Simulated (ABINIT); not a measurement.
# BaS (Fm-3m): G0W0 with ABINIT, start to end, part 2 of 2

Aim: the G0W0 gap of BaS (Fm-3m) on PBE with spin-orbit coupling, step by step.

ABINIT 10.8.3; PBE and many-body steps on it, plane waves. Known limits of the many-body steps: not at the basis limit; screening head approximate.

So far. Step 2 (Ground state): The gap is indirect, with the least direct gap 0.09 eV higher. Step 3 (Bands along the symmetry lines): The gap is 2.095 eV, as in the run before at this level.

## 4. Empty states on the mesh, 4×4×4 mesh, 534 bands

Level of this step: DFT, PBE with spin-orbit coupling, plane waves, norm-conserving pseudopotentials (ABINIT).

The sums over transitions need many empty states on a uniform mesh; this step solves for them.

Contents of run.abi:

```
acell 3*1.0 Angstrom
rprim 
  -0.000000000000 3.193750000000 3.193750000000
  3.193750000000 -0.000000000000 3.193750000000
  3.193750000000 3.193750000000 -0.000000000000
ntypat 2
znucl 56 16
natom 2
typat 1 2
xred 
  0.000000000000 0.000000000000 0.000000000000
  0.500000000000 0.500000000000 0.500000000000
pp_dirpath "pseudos"
pseudos "Ba.upf, S.upf"
ecut 20
nspinor 2
ngkpt 4 4 4
nshiftk 1
shiftk 0 0 0
kptopt 1
chksymbreak 0
irdden 1
istwfk *1
nband 534
prtvol 0
optdriver 6
gwr_task "HDIAGO"
paral_kgb 0
occopt 1
indata_prefix "in"
outdata_prefix "out"
tmpdata_prefix "tmp"
```

Run with:

```sh
OMP_NUM_THREADS=1 mpirun -n 4 abinit run.abi > log
```

Numbers of over 12 decimals in the logs are rounded to 6 here.

The program printed:

```text
[banner, memory and clock lines left out]
.Version 10.8.3 of ABINIT. v10.8.2 released Aug 2026.

 Symmetries : space group Fm -3 m (#225); Bravais cF (face-center cubic)
[... echo of the input left out ...]
== DATASET  1 ==================================================================
-   mpi_nproc: 4, omp_nthreads: 1 (-1 if OMP is not activated)

--- !DatasetInfo
iteration_state: {dtset: 1, }
dimensions: {natom: 2, nkpt: 8, mband: 534, nsppol: 1, nspinor: 2, nspden: 1, mpw: 1893, }
cutoff_energies: {ecut:  20.0, pawecutdg:  -1.0, }
electrons: {nelect:   1.60000000E+01, charge:   0.00000000E+00, occopt:   1.00000000E+00, tsmear:   1.00000000E-02, }

.Using double precision arithmetic; gwpc =  8

- Reading GS density from: in_DEN

--- Pseudopotential description ------------------------------------------------
- Ba Generated using ONCVPSP code by D. R. Hamann
- 56.00000  10.00000  180419                  znucl, zion, pspdat
12 -101130 2 -1 1958                          pspcod,pspxc,lmax,lloc,mmax
     nproj     2     4     4     0
     spin-orbit psp
        nprojso     4     4     0
  pspatm : epsatm=   26.75230557
         --- l  ekb(1:nproj) -->
             0    0.672617    6.665807
             1    4.978102    0.415169    0.012799    0.000491
             2    2.533363    0.416634    0.001442    0.000020
  spin-orbit 1   -0.421689    0.288442    0.063418   -0.006729
  spin-orbit 2    0.049983   -0.043624    0.011004   -0.000570
 pspatm: atomic psp has been read  and splines computed

- S Generated using ONCVPSP code by D. R. Hamann
- 16.00000   6.00000  180416                  znucl, zion, pspdat
12 -101130 2 -1 1146                          pspcod,pspxc,lmax,lloc,mmax
     nproj     2     3     2     0
     spin-orbit psp
        nprojso     3     3     0
  pspatm : epsatm=    9.02154350
         --- l  ekb(1:nproj) -->
             0    0.574336    6.763597
             1    3.228904    0.888476    0.000329
             2   -3.547470   -0.986489
  spin-orbit 1    0.096764   -0.027776    0.009511
  spin-orbit 2    0.001615    0.000361   -0.000189
 pspatm: atomic psp has been read  and splines computed

   5.72381585E+02                                ecore*ucvol(ha*bohr**3)

 Total charge density [el/Bohr^3]
)     Maximum=    2.2018E-01  at reduced coord.    0.1667    0.8611    0.9722
)     Minimum=    4.2970E-04  at reduced coord.    0.0000    0.0000    0.0000
   Integrated=    1.6000E+01

 === KS gaps after direct diagonalization ===
 Indirect band gap semiconductor
 Fundamental gap:     2.095 (eV)
   VBM:     3.734 (eV) at k: [ 0.0000E+00,  0.0000E+00,  0.0000E+00]
   CBM:     5.829 (eV) at k: [ 5.0000E-01,  5.0000E-01,  0.0000E+00]
 Direct gap:         2.184 (eV) at k: [ 5.0000E-01,  5.0000E-01,  0.0000E+00]

== END DATASET(S) ==============================================================

 -outvars: echo values of variables after computation  --------
           etotal      0.0000000000E+00
            nband         534
             nkpt           8
          spgroup         225
 [... the other variables as echoed above ...]

 Calculation completed.
```

Wall time 68 s (4 MPI ranks of Intel Xeon Platinum 8488C (Sapphire Rapids), shared host); peak memory 3.4 GiB; 4.5 min of CPU time.

Numbers from this step:

```yaml
gap: 2.095 eV
k_of_the_valence_top: 0, 0, 0
k_of_the_conduction_bottom: 0.5, 0.5, 0
least_direct_gap: 2.184 eV
k_points_computed: 8
lowest_point_of_the_top_converged_band_above_the_valence_top: 132.2063 eV
```

On this mesh the gap is 2.095 eV.

## 5. Screening, 4×4×4 mesh, 526 bands, screening to 209.5 eV

The RPA dielectric matrix is built and inverted for each q.

This step: RPA screening on PBE with spin-orbit coupling, plane waves, norm-conserving pseudopotentials.

run.abi: that of step 4 with these lines changed.

```diff
@@ -21,10 +21,11 @@
 chksymbreak 0
-irdden 1
 istwfk *1
-nband 534
-prtvol 0
-optdriver 6
-gwr_task "HDIAGO"
-paral_kgb 0
 occopt 1
+irdwfk 1
+optdriver 3
+nband 526
+ecuteps 7.7
+inclvkb 0
+awtr 1
+symchi 1
 indata_prefix "in"
```

The program printed:

```text
.Version 10.8.3 of ABINIT. v10.8.2 released Aug 2026.

 Symmetries : space group Fm -3 m (#225); Bravais cF (face-center cubic)
[... echo of the input left out ...]
== DATASET  1 ==================================================================
-   mpi_nproc: 4, omp_nthreads: 1 (-1 if OMP is not activated)

--- !DatasetInfo
iteration_state: {dtset: 1, }
dimensions: {natom: 2, nkpt: 8, mband: 526, nsppol: 1, nspinor: 2, nspden: 1, mpw: 1893, }
cutoff_energies: {ecut:  20.0, pawecutdg:  -1.0, }
electrons: {nelect:   1.60000000E+01, charge:   0.00000000E+00, occopt:   1.00000000E+00, tsmear:   1.00000000E-02, }

 SCREENING: Calculation of the susceptibility and dielectric matrices

 Based on a program developped by R.W. Godby, V. Olevano, G. Onida, and L. Reining.
 Incorporated in ABINIT by V. Olevano, G.-M. Rignanese, and M. Torrent.
.Using double precision arithmetic ; gwpc =  8

[... cell and pseudopotentials left out ...]
--------------------------------------------------------------------------------

 ==== K-mesh for the wavefunctions ====
 Number of points in the irreducible wedge :     8
[... list of points left out ...]
 Together with 48 symmetry operations and time-reversal symmetry
 yields    64 points in the full Brillouin Zone.

 ==== Q-mesh for the screening function ====
 Number of points in the irreducible wedge :     8
[... list of points left out ...]
 Together with 48 symmetry operations and time-reversal symmetry
 yields    64 points in the full Brillouin Zone.

 setmesh: FFT mesh size selected  =    27x   27x   27
          total number of points  =        19683

 vcoul_init : cutoff-mode = AUXILIARY_FUNCTION
 q-points for optical limit:   1
     1)      0.000010    0.000020    0.000030

- screening: taking advantage of time-reversal symmetry
- Maximum band index for partially occupied states nbvw = 16
- Remaining bands to be divided among processors   nbcw = 510
- Number of bands treated by each node ~127

 Number of electrons calculated from density =   16.0000; Expected =   16.0000
 average of density, n =  0.036391
 r_s =    1.8720
 omega_plasma =   18.4014 [eV]

 calculating chi0 at frequencies [eV] :
  1    0.000000E+00    0.000000E+00
  2    0.000000E+00    1.840140E+01

--------------------------------------------------------------------------------
  q-point number  1        q = ( 0.000000, 0.000000, 0.000000) [r.l.u.]
--------------------------------------------------------------------------------
[... chi0 elements left out ...]
 For q-point:  0.000010 0.000020 0.000030
  dielectric constant =   5.0481
  dielectric constant without local fields =   6.0376

  Average fulfillment of the sum rule on Im[epsilon] for q-point    1 :     95.64  [%]
[... wings left out ...]
  q-point number  2        q = ( 0.250000, 0.000000, 0.000000) [r.l.u.]
--------------------------------------------------------------------------------
[... chi0 elements left out ...]
  Average fulfillment of the sum rule on Im[epsilon] for q-point    2 :    100.52  [%]

 [... 6 further q-points ...]
```

The job ended after 6.9 min (4 MPI ranks; peak memory 3.5 GiB; 28 min of CPU time).

This step gave:

```yaml
eps_infinity_with_local_fields_on_this_mesh_along_the_program_s_q_direction: 5.048
the_same_without_local_fields: 6.038
plasma_frequency: 18.40 eV
plane_waves_in_the_screening_matrix: 459
```

Local fields lower ε∞ by 16 %.

## 6. Self-energy, 4×4×4 mesh, 526 bands, screening to 209.5 eV

The self-energy is evaluated for the states that the input lists, and the levels follow from it, in one-shot runs by the linearised quasiparticle equation.

This step: G0W0 on PBE with spin-orbit coupling, plane waves, norm-conserving pseudopotentials.

run.abi: that of step 5 with these lines changed.

```diff
@@ -24,8 +24,17 @@
 irdwfk 1
-optdriver 3
+optdriver 4
 nband 526
+gwcalctyp 0
+ecutsigx 20
+symsigma 0
+nkptgw 2
+kptgw 
+  0.0000000000 0.0000000000 0.0000000000
+  0.5000000000 0.5000000000 0.0000000000
+bdgw 
+  13 22
+  13 20
 ecuteps 7.7
-inclvkb 0
-awtr 1
-symchi 1
+irdscr 1
+ppmodel 1
 indata_prefix "in"
```

The program printed:

```text
.Version 10.8.3 of ABINIT. v10.8.2 released Aug 2026.

 Symmetries : space group Fm -3 m (#225); Bravais cF (face-center cubic)
[... echo of the input left out ...]
== DATASET  1 ==================================================================
-   mpi_nproc: 4, omp_nthreads: 1 (-1 if OMP is not activated)

--- !DatasetInfo
iteration_state: {dtset: 1, }
dimensions: {natom: 2, nkpt: 8, mband: 526, nsppol: 1, nspinor: 2, nspden: 1, mpw: 1893, }
cutoff_energies: {ecut:  20.0, pawecutdg:  -1.0, }
electrons: {nelect:   1.60000000E+01, charge:   0.00000000E+00, occopt:   1.00000000E+00, tsmear:   1.00000000E-02, }

 SIGMA: Calculation of the GW corrections

 Based on a program developped by R.W. Godby, V. Olevano, G. Onida, and L. Reining.
 Incorporated in ABINIT by V. Olevano, G.-M. Rignanese, and M. Torrent.
.Using double precision arithmetic ; gwpc =  8

[... cell and pseudopotentials left out ...]
--------------------------------------------------------------------------------

 ==== K-mesh for the wavefunctions ====
 Number of points in the irreducible wedge :     8
[... list of points left out ...]
 Together with 48 symmetry operations and time-reversal symmetry
 yields    64 points in the full Brillouin Zone.

 ==== Q-mesh for screening function ====
 Number of points in the irreducible wedge :     8
[... list of points left out ...]
 Together with 48 symmetry operations and time-reversal symmetry
 yields    64 points in the full Brillouin Zone.

 vcoul_init : cutoff-mode = AUXILIARY_FUNCTION
 q-points for optical limit:   1
     1)      0.000010    0.000020    0.000030
 setmesh: FFT mesh size selected  =    36x   36x   36
          total number of points  =        46656

 Number of electrons calculated from density =   16.0000; Expected =   16.0000
 average of density, n =  0.036391
 r_s =    1.8720
 omega_plasma =   18.4014 [eV]

 === KS Band Gaps ===
  >>>> For spin  1
   Minimum direct gap =   2.1843 [eV], located at k-point      :   0.5000  0.5000  0.0000
   Fundamental gap    =   2.0947 [eV], Top of valence bands at :   0.0000  0.0000  0.0000
                                       Bottom of conduction at :   0.5000  0.5000  0.0000
 SIGMA fundamental parameters:
 PLASMON POLE MODEL  1
 number of plane-waves for SigmaX                 1893
 number of plane-waves for SigmaC and W            459
 number of plane-waves for wavefunctions          1893
 number of bands                                   526
 number of independent spin polarizations            1
 number of spinorial components                      2
 number of k-points in IBZ                           8
 number of q-points in IBZ                           8
 number of symmetry operations                      48
 number of k-points in BZ                           64
 number of q-points in BZ                           64
 number of frequencies for dSigma/dE                 9
 frequency step for dSigma/dE [eV]                0.25
 number of omega for Sigma on real axis              0
 max omega for Sigma on real axis  [eV]           0.00
 zcut for avoiding poles [eV]                     0.10

 EPSILON^-1 parameters (SCR file):
 dimension of the eps^-1 matrix on file            459
 dimension of the eps^-1 matrix used               459
 number of plane-waves for wavefunctions          1893
 number of bands                                   526
 number of q-points in IBZ                           8
 number of frequencies                               2
 number of real frequencies                          1
 number of imag frequencies                          1

 matrix elements of self-energy operator (all in [eV])

 Perturbative Calculation

--- !SelfEnergy_ee
iteration_state: {dtset: 1, }
kpoint     : [   0.000,    0.000,    0.000, ]
spin       : 1
KS_gap     :    3.579
QP_gap     :    4.867
Delta_QP_KS:    1.288
data: !SigmaeeData |
     Band     E0 <VxcDFT>   SigX SigC(E0)      Z dSigC/dE  Sig(E)    E-E0       E
       13   3.734 -12.603 -15.718   1.630   0.768  -0.303 -13.743  -1.140   2.595
       14   3.734 -12.603 -15.718   1.630   0.768  -0.303 -13.743  -1.140   2.595
       15   3.734 -12.603 -15.704   1.621   0.768  -0.302 -13.740  -1.137   2.597
       16   3.734 -12.603 -15.704   1.621   0.768  -0.302 -13.740  -1.137   2.597
       17   7.314  -7.963  -3.984  -3.795   0.820  -0.220  -7.812   0.151   7.465
       18   7.314  -7.963  -3.984  -3.795   0.820  -0.220  -7.812   0.151   7.465
       19   7.566  -8.946  -4.520  -3.871   0.819  -0.221  -8.491   0.455   8.021
       20   7.566  -8.946  -4.520  -3.871   0.819  -0.221  -8.491   0.455   8.021
       21   7.566  -8.946  -4.518  -3.872   0.819  -0.222  -8.491   0.456   8.021
       22   7.566  -8.946  -4.518  -3.872   0.819  -0.222  -8.491   0.456   8.021

--- !SelfEnergy_ee
iteration_state: {dtset: 1, }
kpoint     : [   0.500,    0.500,    0.000, ]
spin       : 1
KS_gap     :    2.184
QP_gap     :    3.581
Delta_QP_KS:    1.397
data: !SigmaeeData |
     Band     E0 <VxcDFT>   SigX SigC(E0)      Z dSigC/dE  Sig(E)    E-E0       E
[...]
16   3.645 -12.577 -15.732   1.658   0.768  -0.303 -13.726  -1.150   2.495
       17   5.829  -7.958  -4.168  -3.489   0.823  -0.215  -7.711   0.247   6.076
       18   5.829  -7.958  -4.168  -3.489   0.823  -0.215  -7.711   0.247   6.076
       19   9.654 -10.950  -6.019  -4.068   0.816  -0.226 -10.246   0.704  10.358
       20   9.654 -10.950  -6.019  -4.068   0.816  -0.226 -10.246   0.704  10.358

== END DATASET(S) ==============================================================
================================================================================

 -outvars: echo values of variables after computation  --------
           etotal      0.0000000000E+00
            nband         526
             nkpt           8
          spgroup         225
 [... the other variables as echoed above ...]

 Calculation completed.
```

The job ended after 40 min (4 MPI ranks; peak memory 3.5 GiB).

Numbers from this step:

```yaml
g0w0_gap_on_the_points_computed: 3.479 eV
starting_gap_on_the_mesh: 2.095 eV
k_of_the_valence_top: 0, 0, 0
k_of_the_conduction_bottom: 0.5, 0.5, 0
z_at_the_valence_top: 0.768
z_at_the_conduction_bottom: 0.823
least_direct_g0w0_gap_on_the_computed_points: 3.581 eV
```

The gap on the mesh goes from 2.09 eV to 3.48 eV, a correction of +1.38 eV.

Limits: finite bands, cutoff and mesh; screening head approximate. v1 is the top filled band, c1 the lowest empty one. Levels before and after the correction, in eV, zero at the valence-band top of each column:

|  | conduction bottom | valence top |
| --- | --- | --- |
| Kohn-Sham | 2.09 | 0.00 |
| G0W0 | 3.48 | 0.00 |

|  | level | energy (eV) |
| --- | --- | --- |
| Kohn-Sham | Γ v3-v1 | 0.000 |
| Kohn-Sham | Γ c1-c2 | 3.579 |
| Kohn-Sham | Γ c3 | 3.832 |
| Kohn-Sham | (0.5 0.5 0) v3 | -0.232 |
| Kohn-Sham | (0.5 0.5 0) v2-v1 | -0.090 |
| Kohn-Sham | (0.5 0.5 0) c1-c2 | 2.095 |
| Kohn-Sham | (0.5 0.5 0) c3 | 5.919 |
| G0W0 | Γ v3-v1 | -0.002 |
| G0W0 | Γ c1-c2 | 4.868 |
| G0W0 | Γ c3 | 5.424 |
| G0W0 | (0.5 0.5 0) v3 | -0.241 |
| G0W0 | (0.5 0.5 0) v2-v1 | -0.102 |
| G0W0 | (0.5 0.5 0) c1-c2 | 3.479 |
| G0W0 | (0.5 0.5 0) c3 | 7.761 |

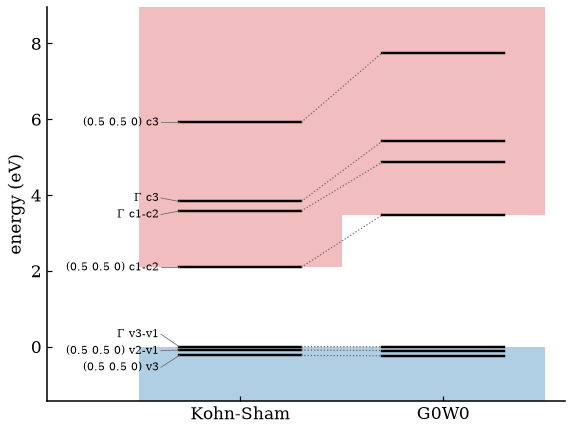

Levels before and after the correction. Shaded: valence and conduction bands.

## 7. Where the time went

Times are wall times on 4 MPI ranks of Intel Xeon Platinum 8488C (Sapphire Rapids), shared host, good to a factor of about two.

| step | time | share | memory (GiB) |
| --- | --- | --- | --- |
| ground state | 11 s | 0 % | 0.32 |
| bands along the symmetry lines | 19 s | 1 % | 0.33 |
| empty states on the mesh | 68 s | 2 % | 3.4 |
| screening | 6.9 min | 14 % | 3.5 |
| self-energy | 40 min | 82 % | 3.5 |

## 8. What came out

| Property | Result |
| --- | --- |
| PBE gap | 2.09 eV, indirect |
| G0W0 gap on the mesh | 3.48 eV |
| GW settings | 4×4×4 mesh, 526 bands, screening to 209.5 eV, Godby-Needs plasmon pole |
| known limits | not at the basis limit; screening head approximate |

In words: G0W0 moves the gap on the mesh from 2.09 eV to 3.48 eV (+1.38 eV), with Z of 0.77 and 0.82 at the edges. Local fields lower the RPA ε∞ on this mesh from 6.04 to 5.05. Only 2 of the mesh's irreducible points were corrected, so a valley elsewhere could overtake. The dearest step here is «self-energy». Bands and cutoff are finite, so the gap is not at the basis limit. The miss can reach some tenths of an eV and take either sign; the mesh is an error of its own. In the G0W0 run levels were corrected at 2 k points alone, so a gap called «on the mesh» is the least over those, and an edge elsewhere would be missed. The long-wavelength limit of the screening leaves out the non-local commutator, which shifts ε∞.

[Paths, hosts, dates, memory and timing lines, banners, echoed tables and standing remarks are left out of the program output.]

[Logs are printed without paths, hosts, clocks, repeated set-up lines and the standing remarks that a program may print on its own settings, such as how far it seeks lower states.]

[Runs of the session that timed out or met a known fault of the program may be left out.]

[Hosts, paths, dates, database ids (printed as entryN), source tags and the programs' standing remarks are cut or masked in the printed files.]

[G0W0 gaps are taken among the corrected bands and points alone; a level outside them can change the order at an edge.]

[Where the unnamed code stands beside ABINIT at settings called matched, ABINIT's density can come from a denser mesh and the files from another edition; pairs whose starting gaps differed by over 0.03 eV were left out, so agreement reads better than it is.]
